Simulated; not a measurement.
# BGeO (quartet): inputs that go wrong

4 inputs are run for BGeO (quartet) as typed; the log has to tell whether the result can be used and what must change.

Program: an electronic-structure code, Gaussian basis. Level of theory: the settings change from run to run. These are calculated values, not measurements.

15 further runs of the same task are left out: 7 that didn't finish, 8 set aside as unsound or not needed. Runs told in other sessions of the task aren't counted.

### Step 1. What is computed

The geometry is a PBE0/def2-TZVP stationary point (not a proven minimum) of the parent state, kept for this charge and spin. No spin-orbit coupling is included. The filled d shell of Ge may be among the frozen orbitals whatever the setting's name suggests.

3 atoms, charge 0, spin multiplicity 4.

Atoms are counted from 1 here; the program's logs count them from 0.

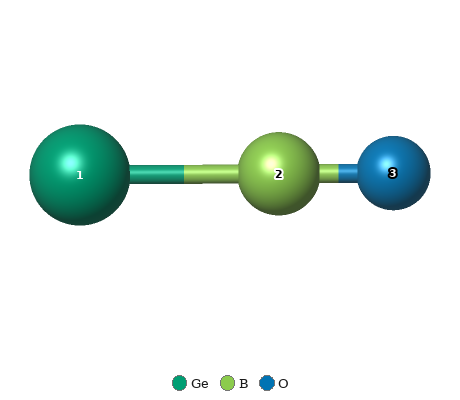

The geometry (germanium teal, boron green, oxygen blue); atoms are numbered from 1 in the order of the file.

### Step 2. Attempt 1

The input, in.yaml:

```yaml
crystal:
  periodic: [false, false, false]
  atoms:
    - {symbol: Ge, position_ang: [0.000000, 0.000000, 1.798600]}
    - {symbol: B, position_ang: [0.000000, 0.000000, -0.295700]}
    - {symbol: O, position_ang: [0.000000, 0.000000, -1.502900]}
basis:
  gaussian: {orbitals: cc-pVDZ}
magnetization: {spin_polarized: false, initial_magnetization: 3}
correlation: {method: fic_mrcisd_q, electrons: outside_noble_gas, active_space: {window: {electrons: 5, orbitals: 5}, places: [1, 2]}}
accuracy: high
scf: {lower_state_search: off}
```

The run is started by

```
$ dft run in.yaml --threads 1 --pin off --events-out ev --progress --plain --max-ram 2393MiB
```

Log:

```text
Error: invalid value for `correlation.active_space`: name one of window, places and ras
```

Wall time 0.03 s (1 thread of Intel Xeon at 2.80GHz, shared host).

What is wrong: The run was refused. The active space is defined twice. To mend it, keep one definition.

### Step 3. Attempt 2

The input, in.yaml:

```yaml
crystal:
  periodic: [false, false, false]
  atoms:
    - {symbol: Ge, position_ang: [0.000000, 0.000000, 1.798600]}
    - {symbol: B, position_ang: [0.000000, 0.000000, -0.295700]}
    - {symbol: O, position_ang: [0.000000, 0.000000, -1.502900]}
basis:
  gaussian: {orbitals: cc-pVDZ}
magnetization: {spin_polarized: false, initial_magnetization: 3}
correlation: {method: sc_nevpt2, electrons: outside_noble_gas, active_space: {window: {electrons: 5, orbitals: 5}, states: [{multiplicity: 4, weights: [1, 1]}], root: 5}}
scf: {lower_state_search: off}
```

The command is unchanged.

Log:

```text
Error: the active space averages no state 5, counted from zero
```

It took 0.03 s on 1 thread of Intel Xeon at 2.80GHz, shared host.

**Diagnosis.** The run was refused. The root asked for lies beyond the states averaged. Cure: average more states or name a lower root.

### Step 4. Attempt 3

The input, in.yaml:

```yaml
crystal:
  periodic: [false, false, false]
  atoms:
    - {symbol: Ge, position_ang: [0.000000, 0.000000, 1.798600]}
    - {symbol: B, position_ang: [0.000000, 0.000000, -0.295700]}
    - {symbol: O, position_ang: [0.000000, 0.000000, -1.502900]}
basis:
  gaussian: {orbitals: cc-pVDZ}
magnetization: {spin_polarized: false, initial_magnetization: 3}
correlation: {method: fic_mrcisd_q, electrons: outside_noble_gas, active_space: {window: {electrons: 2, orbitals: 200}}}
```

Launched as before.

Log:

```text
Functional definition: HF
  name "HF"
  cite "Fock, Z. Phys. 61, 126 (1930) doi:10.1007/BF01340294"
  parent pbe
  exchange = exact_x
  correlation = 0
589 factors; integrals over basis functions are off by at most 7.9e-4 eV
mean field evaluation 1: about -59175.7306 eV, gradient 3.9e1 eV
mean field evaluation 2: about -59175.7719 eV, gradient 3.9e1 eV
mean field evaluation 4: about -59180.3789 eV, gradient 7.0e0 eV
mean field evaluation 8: about -59180.8259 eV, gradient 9.7e-1 eV
mean field evaluation 16: about -59180.8716 eV, gradient 3.4e-6 eV
mean field -59180.87158854 eV, -2174.8569166432 hartree, gradient 3.4e-6 eV, S^2 3.750000; 2 other end points of the search recorded, 0 dependent functions left out
reference -59180.87158854 eV, -2174.8569166432 hartree; 24, 21 occupied and 31, 34 virtual orbitals, 589 factors
Error: 2 electrons in 200 orbitals form no window around the highest filled level of the reference
```

It took 2.1 s on 1 thread of Intel Xeon at 2.80GHz, shared host.

Diagnosis: The run stopped with an error. The active window can't be built from these electrons and orbitals. Cure: choose counts that fit the spin, the electrons and the basis.

### Step 5. Attempt 4

The input, in.yaml:

```yaml
crystal:
  periodic: [false, false, false]
  atoms:
    - {symbol: Ge, position_ang: [0.000000, 0.000000, 1.798600]}
    - {symbol: B, position_ang: [0.000000, 0.000000, -0.295700]}
    - {symbol: O, position_ang: [0.000000, 0.000000, -1.502900]}
basis:
  gaussian: {orbitals: STO-3G}
magnetization: {spin_polarized: false, initial_magnetization: 4}
correlation: {method: sc_nevpt2, electrons: outside_noble_gas, active_space: {window: {electrons: 5, orbitals: 4}, states: [{multiplicity: 4, weights: [1, 0.5]}], root: 0}}
accuracy: high
output: {forces: true}
```

Same command.

Log:

```text
Error: a molecule whose nuclei and cores have a total charge of 45 cannot have a net charge of 0 together with 4 unpaired electrons
```

Wall time 0.03 s (1 thread of Intel Xeon at 2.80GHz, shared host).

What is wrong: The run was refused. The number of unpaired electrons doesn't fit the electron count. Fix: make charge and initial_magnetization agree.

### Step 6. How the runs ended

| attempt | level | ended | cause | time |
| --- | --- | --- | --- | --- |
| 1 | MRCISD+Q(5,5)/cc-pVDZ | refused | the active space is defined twice | 0.03 s |
| 2 | NEVPT2(5,5)/cc-pVDZ | refused | the root asked for lies beyond the states averaged | 0.03 s |
| 3 | MRCISD+Q(2,200)/cc-pVDZ | stopped by an error | the active window can't be built from these electrons and orbitals | 2.1 s |
| 4 | NEVPT2(5,4)/STO-3G | refused | the number of unpaired electrons doesn't fit the electron count | 0.03 s |

3 refused, 1 stopped by an error.
